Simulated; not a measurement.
Run report: Co3Sn2, single-point calculation

The run: single-point calculation of Co3Sn2 (5 atoms in the cell). Method and program: DFT PBEsol, scalar-relativistic, plane waves, PAW, spin-polarised.

The structure derives from a Materials Project entry. It belongs to a series of runs on one base structure; here: mixing beta: 0.4. Figures and captions count atoms from 1; the log counts them from 0 in places.

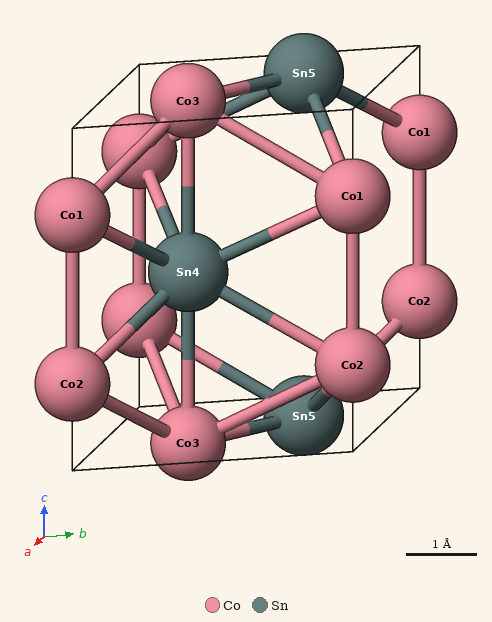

*The structure as given in the input (ball-and-stick view of the cell of the calculation, seen slightly off an axis; atoms are numbered from 1 in the order of the input). An atom can appear more than once, as a periodic image.*

Near neighbours in the periodic cell (some may lie outside the picture): Co has 5 Co at 2.50 to 2.76 Å and 6 Sn at 2.74 to 2.76 Å; Co has 6 Co at 2.76 Å and 5 Sn at 2.44 to 2.53 Å; Sn has 8 Co at 2.53 to 2.74 Å; Sn has 9 Co at 2.44 to 2.76 Å.

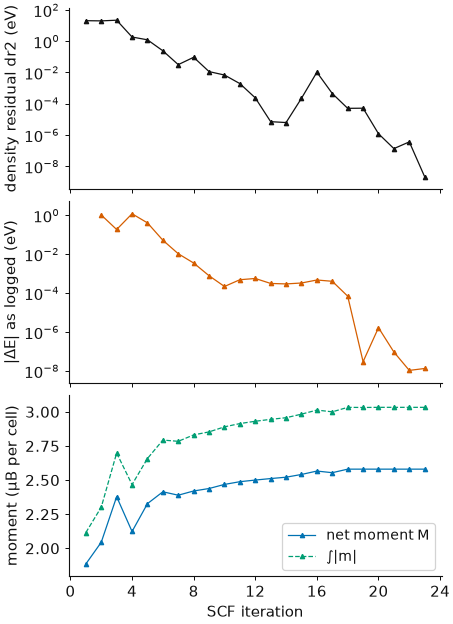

*Convergence of the self-consistent field: density residual dr2, size of the energy change and magnetic moment against the SCF iteration.*

The residual falls unevenly and jumps up by a factor of two or more 4 times on the way down. The net moment goes from 1.9 to 2.6 μB per cell.

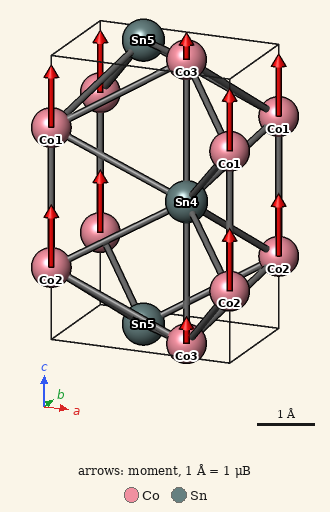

*Magnetic moments of the sites as red arrows (ball-and-stick view of the cell of the calculation, seen slightly off an axis; atoms are numbered from 1 in the order of the input); small moments hardly show. The run is collinear, so the axis drawn is arbitrary.*

Site moments: Co1, Co2 (1.14 μB); Co3 (0.50 μB). They are counted near the atoms and needn't add up to the moment of the cell.

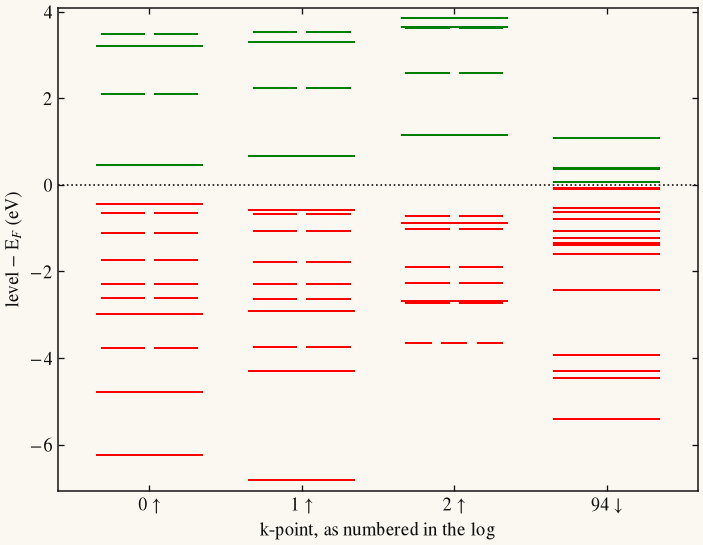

*Kohn–Sham levels near the Fermi level (dotted) at the few k-points that the log prints; levels within 0.02 eV of each other stand side by side.*

The system is metallic on the full mesh.

The input that produced these results follows, with the program's output.

**Input file**
```yaml
crystal:
  lattice:
    - [4.2229921449, 0.0, 0.0]
    - [-2.1114960725, 3.6572184775, 0.0]
    - [0.0, 0.0, 5.066854]
  atoms:
    - { symbol: Co, position: [0.0, 0.0, 0.746357], spin: 1.25 }
    - { symbol: Co, position: [0.0, 0.0, 0.253643], spin: 1.25 }
    - { symbol: Co, position: [0.6666666667, 0.3333333333, 0.0], spin: 0.55 }
    - { symbol: Sn, position: [0.6666666667, 0.3333333333, 0.5] }
    - { symbol: Sn, position: [0.3333333333, 0.6666666667, 0.0] }
basis:
  ecutwfc: 420
kpoints:
  mp_grid: { grid: [12, 12, 8] }
hamiltonian:
  xc: pbesol
scf:
  occupations: { method: gaussian, width: 0.1 }
  mixing: { beta: 0.4 }
  max_iter: 120
  lower_state_search: "off"
  initial_density: { chi_scale: 0, normalization: atom }
output:
  forces: true
  stress: true
  eigenvalues: true
  populations: true
magnetization:
  spin_polarized: true
```

Command:
```bash
dft run input.yaml --threads 1 --pin off --max-ram 2560MiB --backend cpu --events-out ev --progress --plain --runs-dir out
```

**What the program printed**
```
Engine: dft, x86_64-unknown-linux-gnu
Pseudopotentials: kind: paw
Pseudopotential: Co, paw, valence charge 17, recommended cutoff 420 eV (normal), Co.paw
Pseudopotential: Sn, paw, valence charge 14, recommended cutoff 420 eV (normal), Sn.paw
Functional definition: PBEsol
  exchange = pbesol_x
  correlation = pbesol_c
Crystal: 5 atoms, lattice volume = 78.255 Å³
Basis set: ecut = 420 eV, 1499 PW (Γ), exchange–correlation on 60×60×72 points (8 copies of the dense FFT grid, shifted against one another)
Bands: 50, of which v1, the nominal top of the filled ones, is band 40 counted from 1 (39 counted from 0)
Symmetry: 12 space group operations
Space group: P-6m2 (ITA 187), of the structure as read, at distance tolerance 4.3e-5 Å
Magnetic group: BNS 187.209 (UNI 1439), of the structure as read, at distance tolerance 4.3e-5 Å
k-points: 95 of 1152 (time reversal used)
Non-local potential: Co, projectors of the file, l = 0: 3, l = 1: 2, l = 2: 3, l = 3: 1
Non-local potential: Sn, projectors of the file, l = 0: 2, l = 1: 2, l = 2: 2, l = 3: 2
PAW form: soft (Blöchl's): semilocal exchange-correlation on the pseudo side does not see the compensation charge
PAW frozen core: Co, regenerated for the run's functional, and the local potential with it (the file was generated under x = pbe(κ = 0.804, μ = 0.2195149727645171), c = pbe(β = 0.06672455060314922))
PAW frozen core: Sn, regenerated for the run's functional, and the local potential with it (the file was generated under x = pbe(κ = 0.804, μ = 0.2195149727645171), c = pbe(β = 0.06672455060314922))
PAW one-centre angular grid: Co, 590 points (default); XC on 64 Gauss nodes
PAW one-centre angular grid: Sn, 590 points (default); XC on 64 Gauss nodes
Initial density: superposition of atomic densities (neutral atoms: chi_scale 0, normalization atom)
Starting moments: Σ|m| = 3.05 μB on 3 of 5 sites
Initial wavefunctions: pseudopotential atomic-orbital guess
Functional: x = pbesol(κ = 0.804, μ = 0.12345679012345678), c = pbesol(β = 0.046)
SCF iter   1: F=—  HF=-27181.223188 eV  |F-HF|=—  |Δ(HF+E_count)|=         —  Δρ=9.53e-2 (↑5.53e-2 ↓9.53e-2)  dr2=2.04e1  dr2_m=4.02e-1  M=1.886 μB ∫|m|=2.116 μB  β_m=0.40  ethr=3.10e-3  ⟨swp⟩=7.1  Hψ=36199  notcnv=0  defer=23
preconditioner: auto → Kerker (q_TF=auto, 2.733 Å⁻¹)  [metal: Δε(μ)=0.004 eV  Ē_g=13.442 eV  σ=0.100 eV  W_gap=0.02  n_scr=22 (ndim 8)  ℏωp=31.1 eV  f_vac=0.000  D(μ)=5.01/eV (n_scr^D=52)]
spin=Collinear: Kerker preconditioning applied to the charge; magnetization (m = ρ↑ − ρ↓) channel mixes plain (no charge-response kernel on spin).
SCF iter   2: F=—  HF=-27180.192557 eV  |F-HF|=—  |Δ(HF+E_count)|=    1.03e0  Δρ=1.09e-1 (↑8.55e-2 ↓1.09e-1)  dr2=1.98e1  dr2_m=3.31e-1  M=2.045 μB ∫|m|=2.302 μB  β_m=0.40  ethr=3.10e-3  ⟨swp⟩=3.0  Hψ=20603  notcnv=0  defer=691
SCF iter   3: F=—  HF=-27180.007259 eV  |F-HF|=—  |Δ(HF+E_count)|=   1.85e-1  Δρ=1.13e-1 (↑6.61e-2 ↓1.13e-1)  dr2=2.19e1  dr2_m=4.43e-1  M=2.379 μB ∫|m|=2.699 μB  β_m=0.40  ethr=3.10e-3  ⟨swp⟩=2.7  Hψ=20223  notcnv=0  defer=681
SCF iter   4: F=—  HF=-27178.820344 eV  |F-HF|=—  |Δ(HF+E_count)|=    1.19e0  Δρ=1.84e-2 (↑1.40e-2 ↓1.84e-2)  dr2=1.84e0  dr2_m=1.48e-2  M=2.124 μB ∫|m|=2.468 μB  β_m=0.40  ethr=3.10e-3  ⟨swp⟩=2.0  Hψ=13354  notcnv=0  defer=694
SCF iter   5: F=—  HF=-27178.414889 eV  |F-HF|=—  |Δ(HF+E_count)|=   4.05e-1  Δρ=2.88e-2 (↑1.59e-2 ↓2.88e-2)  dr2=1.22e0  dr2_m=5.11e-2  M=2.328 μB ∫|m|=2.659 μB  β_m=1.00  ethr=2.32e-3  ⟨swp⟩=2.7  Hψ=15249  notcnv=0  defer=687
SCF iter   6: F=—  HF=-27178.362896 eV  |F-HF|=—  |Δ(HF+E_count)|=   5.20e-2  Δρ=1.64e-2 (↑3.37e-3 ↓1.64e-2)  dr2=2.42e-1  dr2_m=4.28e-2  M=2.415 μB ∫|m|=2.794 μB  β_m=0.40  ethr=1.55e-3  ⟨swp⟩=2.0  Hψ=11081  notcnv=0  defer=686
SCF iter   7: F=—  HF=-27178.352363 eV  |F-HF|=—  |Δ(HF+E_count)|=   1.05e-2  Δρ=4.91e-3 (↑4.91e-3 ↓4.20e-3)  dr2=3.15e-2  dr2_m=6.34e-3  M=2.390 μB ∫|m|=2.785 μB  β_m=1.00  ethr=3.06e-4  ⟨swp⟩=2.0  Hψ=10404  notcnv=0  defer=688
SCF iter   8: F=—  HF=-27178.355865 eV  |F-HF|=—  |Δ(HF+E_count)|=   3.50e-3  Δρ=7.40e-3 (↑5.98e-3 ↓7.40e-3)  dr2=9.31e-2  dr2_m=4.80e-3  M=2.421 μB ∫|m|=2.832 μB  β_m=0.40  ethr=3.99e-5  ⟨swp⟩=2.1  Hψ=12366  notcnv=0  defer=685
SCF iter   9: F=—  HF=-27178.355088 eV  |F-HF|=—  |Δ(HF+E_count)|=   7.78e-4  Δρ=3.47e-3 (↑3.47e-3 ↓1.86e-3)  dr2=1.13e-2  dr2_m=2.25e-3  M=2.439 μB ∫|m|=2.854 μB  β_m=1.00  ethr=3.99e-5  ⟨swp⟩=1.8  Hψ=10217  notcnv=0  defer=685
SCF iter  10: F=—  HF=-27178.354870 eV  |F-HF|=—  |Δ(HF+E_count)|=   2.18e-4  Δρ=2.23e-3 (↑1.62e-3 ↓2.23e-3)  dr2=6.82e-3  dr2_m=1.06e-3  M=2.469 μB ∫|m|=2.891 μB  β_m=1.00  ethr=1.43e-5  ⟨swp⟩=1.2  Hψ=9252  notcnv=0  defer=685
SCF iter  11: F=—  HF=-27178.355354 eV  |F-HF|=—  |Δ(HF+E_count)|=   4.85e-4  Δρ=1.84e-3 (↑2.42e-4 ↓1.84e-3)  dr2=1.93e-3  dr2_m=5.59e-4  M=2.489 μB ∫|m|=2.915 μB  β_m=1.00  ethr=8.63e-6  ⟨swp⟩=1.3  Hψ=9213  notcnv=0  defer=685
SCF iter  12: F=—  HF=-27178.355916 eV  |F-HF|=—  |Δ(HF+E_count)|=   5.62e-4  Δρ=8.37e-4 (↑3.40e-4 ↓8.37e-4)  dr2=2.36e-4  dr2_m=2.19e-4  M=2.501 μB ∫|m|=2.932 μB  β_m=1.00  ethr=2.44e-6  ⟨swp⟩=1.5  Hψ=10561  notcnv=0  defer=685
SCF iter  13: F=—  HF=-27178.356228 eV  |F-HF|=—  |Δ(HF+E_count)|=   3.12e-4  Δρ=5.19e-4 (↑5.19e-4 ↓4.15e-4)  dr2=7.09e-6  dr2_m=1.55e-4  M=2.512 μB ∫|m|=2.946 μB  β_m=0.40  ethr=2.99e-7  ⟨swp⟩=1.5  Hψ=10262  notcnv=0  defer=685
Mixer restart at iter 13: flushing history
spin-set hold released at iteration 13 (site moments contracting): the magnetisation degrees of freedom join the quasi-Newton model from the next iteration; the mixer history was flushed
SCF iter  14: F=—  HF=-27178.356523 eV  |F-HF|=—  |Δ(HF+E_count)|=   2.95e-4  Δρ=6.64e-4 (↑6.63e-4 ↓6.64e-4)  dr2=6.23e-6  dr2_m=3.13e-4  M=2.522 μB ∫|m|=2.958 μB  β_m=0.55  ethr=8.98e-9  ⟨swp⟩=2.0  Hψ=16592  notcnv=0  defer=685
SCF iter  15: F=—  HF=-27178.356851 eV  |F-HF|=—  |Δ(HF+E_count)|=   3.29e-4  Δρ=8.16e-4 (↑8.16e-4 ↓6.41e-4)  dr2=2.22e-4  dr2_m=3.15e-4  M=2.542 μB ∫|m|=2.984 μB  β_m=0.85  ethr=7.89e-9  ⟨swp⟩=2.7  Hψ=17656  notcnv=0  defer=685
SCF iter  16: F=—  HF=-27178.357321 eV  |F-HF|=—  |Δ(HF+E_count)|=   4.69e-4  Δρ=2.70e-3 (↑1.45e-3 ↓2.70e-3)  dr2=1.03e-2  dr2_m=5.94e-4  M=2.567 μB ∫|m|=3.014 μB  β_m=0.27  ethr=7.89e-9  ⟨swp⟩=3.1  Hψ=19528  notcnv=0  defer=685  recentre
SCF iter  17: F=—  HF=-27178.356918 eV  |F-HF|=—  |Δ(HF+E_count)|=   4.03e-4  Δρ=6.86e-4 (↑2.34e-4 ↓6.86e-4)  dr2=4.48e-4  dr2_m=6.07e-5  M=2.555 μB ∫|m|=3.001 μB  β_m=0.44  ethr=7.89e-9  ⟨swp⟩=3.1  Hψ=19915  notcnv=0  defer=681
SCF iter  18: F=—  HF=-27178.356987 eV  |F-HF|=—  |Δ(HF+E_count)|=   6.93e-5  Δρ=2.02e-4 (↑8.06e-5 ↓2.02e-4)  dr2=5.05e-5  dr2_m=4.20e-6  M=2.581 μB ∫|m|=3.034 μB  β_m=0.72  ethr=7.89e-9  ⟨swp⟩=2.6  Hψ=17981  notcnv=0  defer=681
SCF iter  19: F=—  HF=-27178.356987 eV  |F-HF|=—  |Δ(HF+E_count)|=   2.98e-8  Δρ=1.97e-4 (↑8.04e-5 ↓1.97e-4)  dr2=5.15e-5  dr2_m=2.96e-6  M=2.581 μB ∫|m|=3.033 μB  β_m=0.86  ethr=7.89e-9  ⟨swp⟩=1.6  Hψ=12506  notcnv=0  defer=681
SCF iter  20: F=—  HF=-27178.356985 eV  |F-HF|=—  |Δ(HF+E_count)|=   1.66e-6  Δρ=3.30e-5 (↑2.19e-5 ↓3.30e-5)  dr2=1.20e-6  dr2_m=1.31e-7  M=2.581 μB ∫|m|=3.034 μB  β_m=0.93  ethr=7.89e-9  ⟨swp⟩=2.0  Hψ=11328  notcnv=0  defer=681
SCF iter  21: F=—  HF=-27178.356985 eV  |F-HF|=—  |Δ(HF+E_count)|=   9.32e-8  Δρ=1.13e-5 (↑1.13e-5 ↓4.42e-6)  dr2=1.34e-7  dr2_m=1.13e-8  M=2.581 μB ∫|m|=3.034 μB  β_m=0.90  ethr=1.52e-9  ⟨swp⟩=1.9  Hψ=10178  notcnv=0  defer=681
SCF iter  22: F=—  HF=-27178.356985 eV  |F-HF|=—  |Δ(HF+E_count)|=   1.06e-8  Δρ=1.67e-5 (↑8.09e-6 ↓1.67e-5)  dr2=3.61e-7  dr2_m=2.12e-8  M=2.581 μB ∫|m|=3.034 μB  β_m=0.95  ethr=1.27e-10  ⟨swp⟩=11.0  Hψ=38411  notcnv=0  recentre
SCF iter  23: F=-27178.356985 eV  HF=-27178.356985 eV  |F-HF|=3.12e-9  |Δ(HF+E_count)|=   1.33e-8  Δρ=3.05e-6 (↑2.31e-6 ↓3.05e-6)  dr2=2.10e-9  dr2_m=3.62e-9  M=2.581 μB ∫|m|=3.034 μB  ethr=1.27e-10  ⟨swp⟩=2.2  Hψ=27925  notcnv=0
SCF 1 converged in 23 iterations: F = -27178.356985 eV  dr2 = 2.10e-9
  greatest PAW one-centre occupation: 1.002 electrons in one spin orbital (limit 2), on the Co atom at site 1 (counted from 0), in its partial waves of l = 1
SCF converged after 23 iterations
Magnetization: 2.5807 μB (40.7904 up, 38.2096 down)
Absolute magnetization: 3.0339 μB (∫|ρ↑−ρ↓|, with the PAW one-centre terms)
Spin contamination: 0.0787 ħ² per cell (⟨S²⟩ above its minimum at these occupations)
Per-site moments (μB) at R_I (Å): [(1.1367157718035148, 1.02981033447435), (1.1367157718035146, 1.02981033447435), (0.503154483175755, 1.005735081307761), (-0.026368091882546102, 1.0450386375), (-0.021593718784820616, 1.005735081307761)]
Free energy (F): -27178.356985 eV
Harris-Foulkes:  -27178.356985 eV  (|F-HF|=3.12e-9)
Internal energy: -27178.325198 eV  (E = F + TS)
E sigma→0 (E₀):  -27178.341091 eV
Entropy (-TS):   -0.031787 eV (-6.357 meV/atom)
Fermi energy:    15.095474 eV
--- Per-component energies (eV) ---
  E_band       = -924.464587
  E_kinetic    = 1740.243006
  E_local      = -11818.806952  (includes V_loc(G=0)·N_el)
  E_nonlocal   = 1323.291174
  E_hartree    = 5417.093298
  E_xc         = -1229.632441
  E_vxc        = -805.281794  (∫ρ·V_xc dr)
  E_paw        = -12594.283571  (= ΣΔE_a)
  E_vpaw       = -2198.097391  (= ΣTr[D̂ρ^β])
  E_aug_tail   = 0.000137  (compensation charges beyond the density's cutoff)
  E_ewald      = -10017.364786
  E_core_change = 1.134937  (= ΣΔE_core)
  E_smearing   = -0.031787  (= −TS)
  E_closure    = -0.000000  (closes the sum)
  Σ components = -27178.356985   (vs F -27178.356985, Δ=0.00e0)
--- Forces (eV/Å), atoms counted from 1 ---
  atom   1  Co    -0.00000000    -0.00000000     0.00158661
  atom   2  Co    -0.00000000    -0.00000000    -0.00158661
  atom   3  Co    -0.00000000    -0.00000000     0.00000000
  atom   4  Sn    -0.00000000     0.00000000    -0.00000000
  atom   5  Sn    -0.00000000    -0.00000000     0.00000000
  max |Σ_I F_I| component: 1.43e-16 eV/Å
--- Stress (GPa, compression-positive) ---
       -5.794098      -0.000000      -0.000000
       -0.000000      -5.794098       0.000000
       -0.000000       0.000000      -6.063249
  P = ⅓ Tr σ = -5.8838 GPa (-58.838 kbar)
--- Band table (eV; the first three rows and the last of 190) ---
  k-point 0 ↑: bands = ["-79.8369", "-79.8217", "-79.3618", "-43.5795", "-43.4369", "-43.1409", "-43.1409", "-43.1251", "-43.1251", "-42.8339", "-42.8339", "-42.8035", "-6.0155", "-5.9710", "-5.9710", "-5.9175", "-5.9175", "-5.8384", "-5.7887", "-5.7887", "-5.7698", "-5.7698", "4.0487", "8.8601", "10.3029", "11.3283", "11.3283", "12.1027", "12.4788", "12.4788", "12.7933", "12.7933", "13.3568", "13.3568", "13.9871", "13.9871", "14.4380", "14.4380", "14.6587", "15.5410", "17.2027", "17.2027", "18.2960", "18.5839", "18.5839", "19.9810", "20.1531", "21.5020", "21.5020", "23.2663"]
  k-point 1 ↑: bands = ["-79.8363", "-79.8223", "-79.3618", "-43.5742", "-43.4422", "-43.1403", "-43.1403", "-43.1257", "-43.1257", "-42.8339", "-42.8339", "-42.8036", "-6.0148", "-5.9704", "-5.9704", "-5.9189", "-5.9189", "-5.8358", "-5.7885", "-5.7885", "-5.7691", "-5.7691", "4.1402", "8.2891", "10.7874", "11.3563", "11.3563", "12.1823", "12.4562", "12.4562", "12.7932", "12.7932", "13.3067", "13.3067", "14.0184", "14.0184", "14.4165", "14.4165", "14.5187", "15.7551", "17.3317", "17.3317", "18.3955", "18.6200", "18.6200", "19.5572", "20.3762", "21.2677", "21.2677", "22.7847"]
  k-point 2 ↑: bands = ["-79.8347", "-79.8239", "-79.3618", "-43.5593", "-43.4573", "-43.1386", "-43.1386", "-43.1274", "-43.1274", "-42.8339", "-42.8339", "-42.8038", "-6.0130", "-5.9686", "-5.9686", "-5.9229", "-5.9229", "-5.8293", "-5.7865", "-5.7865", "-5.7684", "-5.7684", "4.4102", "7.3563", "11.4342", "11.4342", "11.4346", "12.3684", "12.3684", "12.4149", "12.8213", "12.8213", "13.2029", "13.2029", "14.0757", "14.0757", "14.2225", "14.3641", "14.3641", "16.2385", "17.6849", "17.6849", "18.7154", "18.7154", "18.7414", "18.9481", "20.5587", "20.7514", "20.7514", "21.9476"]
  k-point 94 ↓: bands = ["-78.7699", "-78.5121", "-78.5092", "-42.2526", "-42.2518", "-42.2442", "-42.0734", "-42.0492", "-41.9239", "-41.9226", "-41.9216", "-41.9193", "-6.0057", "-5.9780", "-5.9750", "-5.9337", "-5.9263", "-5.8122", "-5.7996", "-5.7964", "-5.7941", "-5.7935", "7.3561", "7.8544", "9.6825", "10.6226", "10.7973", "11.1600", "12.6641", "13.5031", "13.6977", "13.7481", "13.8717", "14.0288", "14.3112", "14.4715", "14.5633", "14.9920", "15.0286", "15.1699", "15.4551", "15.4853", "16.1815", "21.2526", "22.1769", "23.1191", "23.3079", "23.4654", "23.5341", "24.6601"]
--- Löwdin populations: 5 sites ---
  site symbol       q [e]    m [muB]
     0     Co     16.5766     1.1403
     1     Co     16.5766     1.1403
     2     Co     16.6893     0.5028
     3     Sn     14.3083    -0.0711
     4     Sn     14.2648    -0.0715
  spilling = 0.007397 (of n_electrons = 79.000000)
```

**File populations.tsv**
```
# site	symbol	l	j	q_up	q_dn
# orbitals = lowdin
# n_electrons = 79.000000
# spilling = 0.007397
0	Co	0_3S	-	0.991285	0.991639
0	Co	0_4S	-	0.317856	0.315243
0	Co	1_3P	-	2.997956	2.997893
0	Co	2_3D	-	4.551365	3.413403
1	Co	0_3S	-	0.991285	0.991639
1	Co	0_4S	-	0.317856	0.315243
1	Co	1_3P	-	2.997956	2.997893
1	Co	2_3D	-	4.551365	3.413403
2	Co	0_3S	-	0.986031	0.986116
2	Co	0_4S	-	0.287721	0.291794
2	Co	1_3P	-	2.996330	2.996459
2	Co	2_3D	-	4.325958	3.818900
3	Sn	0_5S	-	0.743090	0.747137
3	Sn	1_5P	-	1.379162	1.446214
3	Sn	2_4D	-	4.996363	4.996320
4	Sn	0_5S	-	0.728690	0.727773
4	Sn	1_5P	-	1.372466	1.445481
4	Sn	2_4D	-	4.995496	4.994869
```

**Key numbers**

| quantity | value |
| --- | --- |
| outcome | converged |
| space group (tolerance 0.01 Å) | P-6m2 (187) |
| electrons treated | 79 |
| free energy | −27178.3570 eV |
| Fermi energy | 15.095 eV |
| gap on the k-point mesh | none (metallic) |
| net moment of the cell | 2.58 μB |
| integrated absolute moment | 3.03 μB |
| pressure | −5.88 GPa |
| largest force (length of the vector) | 0.002 eV/Å |
| hardware | 1 thread of Intel Xeon @ 2.50GHz (Skylake/Cascade Lake), 32 GiB of memory available, shared host |
| wall time | 2.3 min |
| peak memory | 0.75 GiB |

**Remarks**

The cell is under a tension of 5.9 GPa at this level, so it is not at its equilibrium volume.
